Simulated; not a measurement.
# InH₄− (triplet): inputs that go wrong at a displaced geometry (v1)

2 inputs are run for InH₄− (triplet) as typed; the log has to tell whether the result can be used and what must change.

Computed with an electronic-structure code, Gaussian basis. Level: the settings change from run to run.

23 further runs of the same task are left out: 2 for a known fault of the program, 1 that didn't finish, 20 set aside as unsound or not needed. Runs told in other sessions of the task aren't counted.

### 1 The geometry

The geometry is a PBE0/def2-TZVPD stationary point (not a proven minimum) with its atoms shifted at random (size 0.040 Å). No spin-orbit coupling is included. Elements past krypton take def2 core potentials.

5 atoms, charge -1, spin multiplicity 3.

Atoms are counted from 1 here; the program's logs count them from 0.

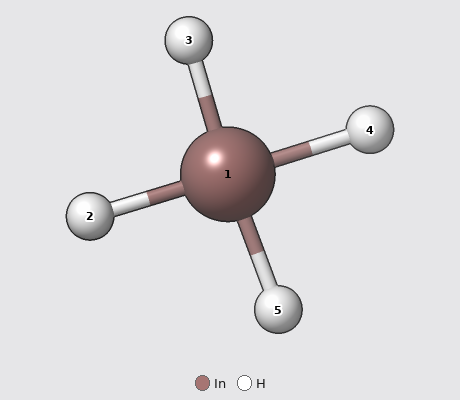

The structure; indium brown, hydrogen white; atoms are numbered from 1 in the order of the file.

Coordinates:

```tsv
atom	x (Å)	y (Å)	z (Å)
In1	0.0009	0.0000	0.0014
H2	1.2632	-0.0162	1.2533
H3	-1.2151	0.0431	1.2107
H4	-1.3178	-0.0197	-1.2857
H5	1.1660	-0.0035	-1.3372
```

### 2 Input 1

Contents of in.yaml:

```yaml
crystal:
  periodic: [false, false, false]
  atoms:
    - {symbol: In, position_ang: [0.000911, -0.000033, 0.001394]}
    - {symbol: H, position_ang: [1.263177, -0.016176, 1.253341]}
    - {symbol: H, position_ang: [-1.215059, 0.043134, 1.210727]}
    - {symbol: H, position_ang: [-1.317835, -0.019680, -1.285670]}
    - {symbol: H, position_ang: [1.165980, -0.003501, -1.337160]}
basis:
  gaussian: {orbitals: def2-SVP}
total_charge: -1
magnetization: {spin_polarized: false, initial_magnetization: 2}
correlation: {active_space: {window: {electrons: 2, orbitals: 1}}}
scf: {lower_state_search: light}
```

Run with:

```sh
dft run in.yaml --threads 1 --pin off --events-out ev --progress --plain --max-ram 2393MiB
```

The program printed:

```text
Functional definition: HF
  name "HF"
  cite "Fock, Z. Phys. 61, 126 (1930) doi:10.1007/BF01340294"
  parent pbe
  exchange = exact_x
  correlation = 0
543 factors; integrals over basis functions are off by at most 4.4e-4 eV
mean field evaluation 1: about -5205.7480 eV, gradient 1.3e1 eV
mean field evaluation 2: about -5205.8047 eV, gradient 1.3e1 eV
mean field evaluation 4: about -5206.5391 eV, gradient 9.1e-1 eV
mean field evaluation 8: about -5206.5484 eV, gradient 2.6e-1 eV
mean field evaluation 16: about -5206.5545 eV, gradient 1.6e-6 eV
mean field -5206.55450506 eV, -191.3373489317 hartree, gradient 1.6e-6 eV, S^2 2.000000; 2 other end points of the search recorded, 0 dependent functions left out
reference -5206.55450506 eV, -191.3373489317 hartree; 14, 12 occupied and 32, 34 virtual orbitals, 543 factors
Error: 2 electrons in 1 orbitals form no window around the highest filled level of the reference
```

Run time: 0.51 s. Hardware: 1 thread of Arm Neoverse V2, shared host.

What is wrong: The run stopped with an error. The active window can't be built from these electrons and orbitals. To mend it, choose counts that fit the spin, the electrons and the basis.

### 3 Input 2

Contents of in.yaml:

```yaml
crystal:
  periodic: [false, false, false]
  atoms:
    - {symbol: In, position_ang: [0.000911, -0.000033, 0.001394]}
    - {symbol: H, position_ang: [1.263177, -0.016176, 1.253341]}
    - {symbol: H, position_ang: [-1.215059, 0.043134, 1.210727]}
    - {symbol: H, position_ang: [-1.317835, -0.019680, -1.285670]}
    - {symbol: H, position_ang: [1.165980, -0.003501, -1.337160]}
basis:
  gaussian: {orbitals: def2-SVP}
total_charge: -1
magnetization: {spin_polarized: false, initial_magnetization: 2}
correlation: {active_space: {window: {electrons: 4, orbitals: 4}, states: [{multiplicity: 3, irrep: T2g, weights: [1]}]}}
```

Same command.

The program printed:

```text
Functional definition: HF
  name "HF"
  cite "Fock, Z. Phys. 61, 126 (1930) doi:10.1007/BF01340294"
  parent pbe
  exchange = exact_x
  correlation = 0
991 factors; integrals over basis functions are off by at most 2.2e-7 eV
mean field evaluation 1: about -5205.7458 eV, gradient 1.3e1 eV
mean field evaluation 2: about -5205.8041 eV, gradient 1.3e1 eV
mean field evaluation 4: about -5206.5390 eV, gradient 9.1e-1 eV
mean field evaluation 8: about -5206.5485 eV, gradient 2.6e-1 eV
mean field evaluation 16: about -5206.5546 eV, gradient 1.7e-6 eV
mean field -5206.55464289 eV, -191.3373539966 hartree, gradient 1.7e-6 eV, S^2 2.000000; 2 other end points of the search recorded, 0 dependent functions left out
reference -5206.55464289 eV, -191.3373539966 hartree; 14, 12 occupied and 32, 34 virtual orbitals, 991 factors
Error: the irrep T2g is not accepted for these orbitals, which take A, or 1 to 1
```

Wall time 0.78 s (1 thread of Arm Neoverse V2, shared host).

What is wrong: The run stopped with an error. The symmetry label isn't among those of the (sub)group in which the program labels its orbitals. To mend it, name an irrep that the log lists.

### 4 Summary

```tsv
input	level	ended	cause	time
1	CASSCF(2,1)/def2-SVP	stopped by an error	the active window can't be built from these electrons and orbitals	0.51 s
2	CASSCF(4,4)/def2-SVP	stopped by an error	the symmetry label isn't among those of the (sub)group in which the program labels its orbitals	0.78 s
```

2 stopped by an error.
